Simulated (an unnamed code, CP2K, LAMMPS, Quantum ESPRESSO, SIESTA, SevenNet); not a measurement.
# Amorphous SiO2 (84 atoms): one relaxed cell, several methods

Aim: relax amorphous SiO2 (84 atoms), then compare forces, pressure and levels from several programs at that geometry.

These are calculated values.

### 1. Set-up

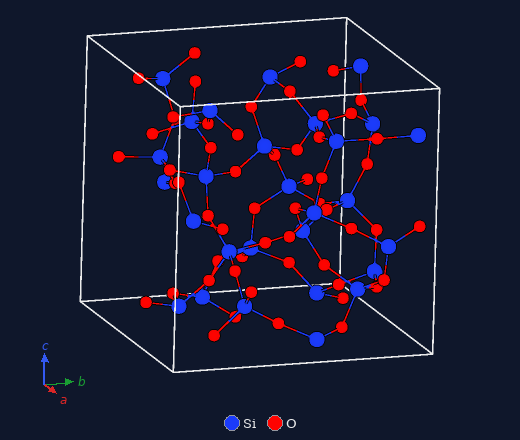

The cell (silicon blue, oxygen red).

The cell holds 84 atoms (28 Si and 56 O), with edges of 10.83, 10.83 and 10.83 Å. Recipe: 84 atoms (28 Si, 56 O) placed at random at 2.2 g/cm³, melted at 5000 K for 10 ps at fixed volume with the Morse and Coulomb pair potential with partial charges (Pedone, Malavasi, Menziani, Cormack and Segre, J. Phys. Chem. B 110, 11780 (2006)). Quenched from 5000 K to 300 K at 50 K/ps and fixed volume, held 5 ps, then minimised at fixed cell. Then the atoms were relaxed with SevenNet 0 in the fixed cell. Then the atoms were relaxed with CP2K double zeta, PBE.

**Experiments to compare with.** A silica glass plate was measured by high-energy x-ray diffraction at 20 K and the Si-O distance was taken from the first PDF peak (“Polyhedral units and network connectivity in calcium aluminosilicate glasses from high-energy x-ray diffraction”, 2000, arxiv:cond-mat/0007490): nearest Si–O distance 1.61 Å; number of O about Si 4. The nearest silicon-silicon distance in amorphous silica was obtained by fitting a symmetric peak to the measured radial distribution (as quoted in “New insights into the origin of the first sharp diffraction peak in amorphous silica from an analysis of chemical and radial ordering”, 2024, arxiv:2403.10632): nearest Si–Si distance 3.08 Å; nearest O–O distance 2.63 Å. The mean Si-O-Si angle was obtained by reanalysing earlier high-energy photon diffraction data in combination with published neutron diffraction data on silica glass (“Bond angle distribution in amorphous germania and silica”, 1996, arxiv:chem-ph/9603004): Si–O–Si angle 148.3 °.

### 2. The relaxation

CP2K double zeta (DZVP-MOLOPT-SR, GTH-PBE potentials, 480 Ry; k-points Γ) took 12 geometry steps and reached its thresholds. It started from the geometry that SevenNet 0 had relaxed.

|  | before | after |
| --- | --- | --- |
| energy (meV/atom) | 0 | -2.1 |
| Si-O bonds under 2.08 Å | 112 at 1.634 Å | 112 at 1.638 Å |

Atoms moved by 0.02 Å r.m.s. and 0.04 Å at most, with the common shift taken off.

### 3. Local order after relaxation

Density 2.2 g/cm³, 15.12 Å³ an atom.

Pair distribution functions g(r), in bins of 0.2 Å:

| r (Å) | total | O-O | O-Si | Si-Si |
| --- | --- | --- | --- | --- |
| 1.60 | 6.00 | 0.00 | 13.55 | 0.00 |
| 1.80 | 0.00 | 0.00 | 0.00 | 0.00 |
| 2.00 | 0.00 | 0.00 | 0.00 | 0.00 |
| 2.20 | 0.00 | 0.00 | 0.00 | 0.00 |
| 2.40 | 0.00 | 0.00 | 0.00 | 0.00 |
| 2.60 | 2.17 | 4.88 | 0.00 | 0.00 |
| 2.80 | 1.30 | 2.81 | 0.00 | 0.48 |
| 3.00 | 0.55 | 0.25 | 0.14 | 3.44 |
| 3.20 | 0.88 | 0.50 | 0.56 | 3.70 |
| 3.40 | 0.38 | 0.30 | 0.56 | 0.00 |
| 3.60 | 0.75 | 0.57 | 1.11 | 0.00 |
| 3.80 | 1.05 | 0.66 | 1.67 | 0.09 |
| 4.00 | 1.06 | 0.71 | 1.57 | 0.40 |
| 4.20 | 1.50 | 0.86 | 2.34 | 0.66 |
| 4.40 | 0.91 | 0.83 | 0.96 | 1.01 |
| 4.60 | 0.93 | 1.21 | 0.55 | 1.29 |
| 4.80 | 1.03 | 1.33 | 0.64 | 1.40 |
| 5.00 | 1.15 | 1.54 | 0.76 | 1.08 |
| 5.20 | 1.14 | 1.47 | 0.77 | 1.32 |

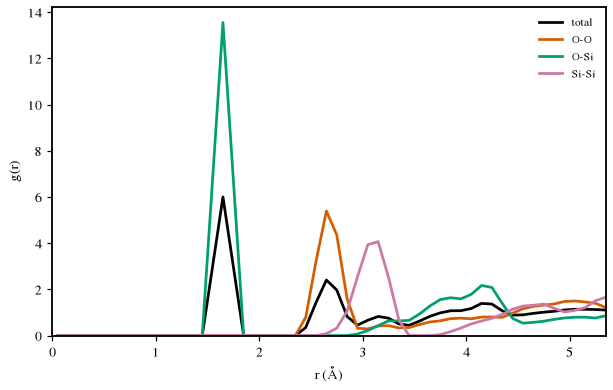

Pair distribution functions, lightly smoothed.

Bonds by pair of elements; cutoffs follow the first minimum of g(r), held within bounds set by covalent radii, and pairs that aren't listed don't count as bonded:

| pair A-B | cutoff (Å) | bonds | mean length (Å) | spread (Å) | shortest (Å) | B about A | A about B |
| --- | --- | --- | --- | --- | --- | --- | --- |
| O-Si | 2.08 | 112 | 1.64 | 0.012 | 1.6 | 2 | 4 |

How many atoms have how many bonded neighbours:

| element | mean | 2 | 4 |
| --- | --- | --- | --- |
| O | 2 | 56 | 0 |
| Si | 4 | 0 | 28 |

Bond angles, per cent of each kind in bins of 5°:

| angle (°) | O-Si-O | Si-O-Si |
| --- | --- | --- |
| 100–105 | 18.5 | 0.0 |
| 105–110 | 35.1 | 0.0 |
| 110–115 | 34.5 | 0.0 |
| 115–120 | 9.5 | 1.8 |
| 120–125 | 2.4 | 7.1 |
| 125–130 | 0.0 | 5.4 |
| 130–135 | 0.0 | 19.6 |
| 135–140 | 0.0 | 12.5 |
| 140–145 | 0.0 | 10.7 |
| 145–150 | 0.0 | 12.5 |
| 150–155 | 0.0 | 8.9 |
| 155–160 | 0.0 | 10.7 |
| 160–165 | 0.0 | 3.6 |
| 165–170 | 0.0 | 5.4 |
| 170–175 | 0.0 | 1.8 |

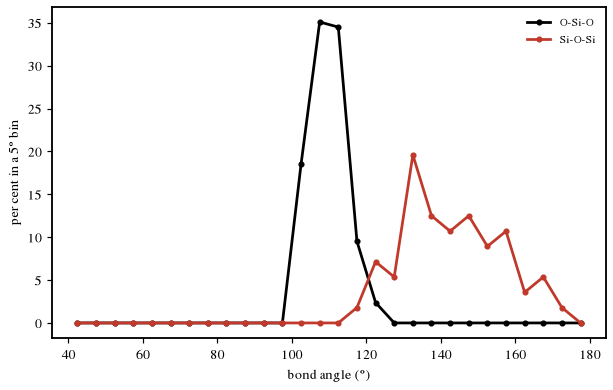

Distributions of the most common bond angles.

Bond angles (no mean is given where the spread exceeds 20°):

| angle | count | mean (°) | spread (°) |
| --- | --- | --- | --- |
| O-Si-O | 168 | 110 | 4.6 |
| Si-O-Si | 56 | 143 | 13.2 |

Oxygen atoms by the number of network formers (Si, P, Ge, B, Al, As, Ga) bound to them:

| network formers bound to O | O atoms | per cent |
| --- | --- | --- |
| 0 | 0 | 0 |
| 1 | 0 | 0 |
| 2 | 56 | 100 |

Network units: each former by its oxygen neighbours and how many of them bridge to another former:

| former | O neighbours | bridging O | atoms |
| --- | --- | --- | --- |
| Si | 4 | 4 | 28 |

Rings of the network by King's shortest-path rule, up to 12 atoms, one path for each pair of neighbours; H, halogens, alkali and alkaline-earth atoms are left out, and the last column divides by all other atoms, bonded or not:

| ring size (atoms) | rings | per network atom |
| --- | --- | --- |
| 6 | 2 | 0.024 |
| 8 | 4 | 0.048 |
| 10 | 10 | 0.119 |
| 12 | 18 | 0.214 |

Counting bonds as in the table, all O atoms have 2 and all Si atoms have 4 bonded neighbours. The O-Si-O angle averages 110° with a spread of 5°. 100 % of the oxygens bridge two formers (Si) and 0 % are non-bridging. The commonest Si unit has 4 oxygens, 4 of them shared with other formers (28 of 28 atoms). Rings of 12 atoms are the most common (53 % of those counted); sizes run from 6 to 12, where the search stops.

Against the measurements quoted at the start:

| quantity | measured | this cell | difference | method of the measurement |
| --- | --- | --- | --- | --- |
| nearest Si–O distance | 1.61 Å | 1.64 Å | +1.7 % | high-energy XRD, PDF Gaussian fit |
| nearest Si–Si distance | 3.08 Å | 3.11 Å | +1.0 % | diffraction, Gaussian radial peak fit |
| nearest O–O distance | 2.63 Å | 2.67 Å | +1.5 % | diffraction, Gaussian radial peak fit |
| number of O about Si | 4 | 4 | +0.0 % | high-energy XRD, PDF Gaussian fit |
| Si–O–Si angle | 148.3 ° | 143 ° | -3.6 % | x-ray and neutron diffraction, model fit |

The cell differs from the measured distances by up to 1.7 %, neighbour counts by up to 0.0 % and angles by up to 3.6 %. Distances of this cell are positions of the first main peak of g(r), or bond means where the peak is narrow; means over all bonds within a cutoff lie farther out for broad shells. The network descends from the steps of the recipe above, so the comparison tests them together. Our coordination numbers hang on a cutoff, and experiments count neighbours in their own ways.

### 4. The plane-wave reference

Quantum ESPRESSO 7.5: Kohn-Sham DFT, PBE, SSSP efficiency 1.3.0 pseudopotentials, plane waves. Its input for the relaxed cell:

```
&control
  calculation = 'scf'
  pseudo_dir = './pseudo'
  outdir = './tmp'
  disk_io = 'none'
  tprnfor = .true.
  tstress = .true.
/
&system
  ibrav = 0
  nat = 84
  ntyp = 2
  ecutwfc = 60
  ecutrho = 480
  nosym = .true.
  occupations = 'smearing'
  smearing = 'fd'
  degauss = 0.003675
/
&electrons
  conv_thr = 4.2e-07
  electron_maxstep = 100
  mixing_beta = 0.4
  mixing_mode = 'plain'
  diagonalization = 'david'
/
ATOMIC_SPECIES
Si 28.085 Si.upf
O 15.999 O.upf
CELL_PARAMETERS angstrom
10.82880 0.00000 0.00000
0.00000 10.82880 0.00000
0.00000 0.00000 10.82880
ATOMIC_POSITIONS crystal
Si 0.65867 0.61018 0.40022
Si 0.48696 0.93280 0.73474
Si 0.55200 0.93059 0.19688
[... 79 atom lines left out ...]
O 0.53509 0.29894 0.20132
O 0.69686 0.88854 0.17986
K_POINTS gamma
```

Wall time 2.8 min (4 MPI ranks of Arm Neoverse V1, shared host); peak memory 4.2 GiB; 11 min of CPU time.

### 5. Side by side

CPU times are from a shared host and are rough.

```
                level                    basis or training data  k-points  own r.m.s. force (meV/Å)  difference from the reference (meV/Å)  pressure (GPa)  Kohn-Sham gap (eV)  CPU time  memory (GiB)
              QE, PBE   plane waves, SSSP efficiency, 60/480 Ry         Γ                        80                                      -           -1.37                5.36    11 min           4.2
CP2K triple zeta, PBE     TZV2P-UZH, GTH-PBE potentials, 600 Ry         Γ                       137                                     84           -2.79                5.34         -             -
      SIESTA DZP, PBE  DZP orbitals, shift 0.01 Ry, mesh 400 Ry         Γ                       141                                    165            1.09                5.99         -             -
           SevenNet 0        trained on PBE(+U) plane-wave data         -                        90                                     24           -1.51                   -         -             -
```

The gap is the spacing of the highest filled and lowest empty Kohn-Sham level on the mesh; a dash marks partly filled levels, a spacing under 0.15 eV or a method without such levels.

### 6. Outcome

Relaxation in the fixed cell lowers the energy by 2 meV/atom at its own level and moves atoms by up to 0.04 Å. The reference finds an r.m.s. force of 80 meV/Å there and a pressure of -1.37 GPa, at a geometry that CP2K double zeta made. Forces differ from the reference's by 24 meV/Å (SevenNet 0), 84 meV/Å (CP2K triple zeta, PBE) and 165 meV/Å (SIESTA DZP, PBE).

CP2K double zeta is at its own minimum here, so the reference's force is itself a measure of how the two differ. Pressures lie -0.1 GPa (SevenNet 0), -1.4 GPa (CP2K triple zeta, PBE) and +2.5 GPa (SIESTA DZP, PBE) from the reference's. The highest filled and lowest empty levels lie 5.36 eV apart in the reference, against 5.34 eV in CP2K triple zeta, PBE and 5.99 eV in SIESTA DZP, PBE. Counting bonds as in the table, all O atoms have 2 and all Si atoms have 4 bonded neighbours. 100 % of the oxygens bridge two formers (Si) and 0 % are non-bridging.

**Limits.** The density was set by the recipe and held. One sample of a disordered cell; defect or tail levels can set the gap. Gaps are read on the mesh, which holds the band edges only if they fold onto it, and semilocal functionals tend to put them under measured ones. The quench rate of 50 K/ps is many orders above laboratory rates, so the cell is likely richer in defects and strain than a real sample. The reference samples only Γ, in a cell whose shortest periodic width is 11 Å. The plane-wave runs aren't exact: their cutoffs and mesh weren't converged further here. SIESTA's automatically made basis is far from complete, and its potentials were converted by us (checked for H, C, O, Si, Ge and Ca alone). Where levels are smeared, the DFT runs use Fermi–Dirac occupations at 580 K (0.05 eV), and energies are free energies.

[Logs are printed without paths, hosts, clocks, repeated set-up lines and the standing remarks that a program may print on its own settings, such as how far it seeks lower states.]

[Hosts, paths, dates, database ids (printed as entryN), source tags and the programs' standing remarks are cut or masked in the printed files.]
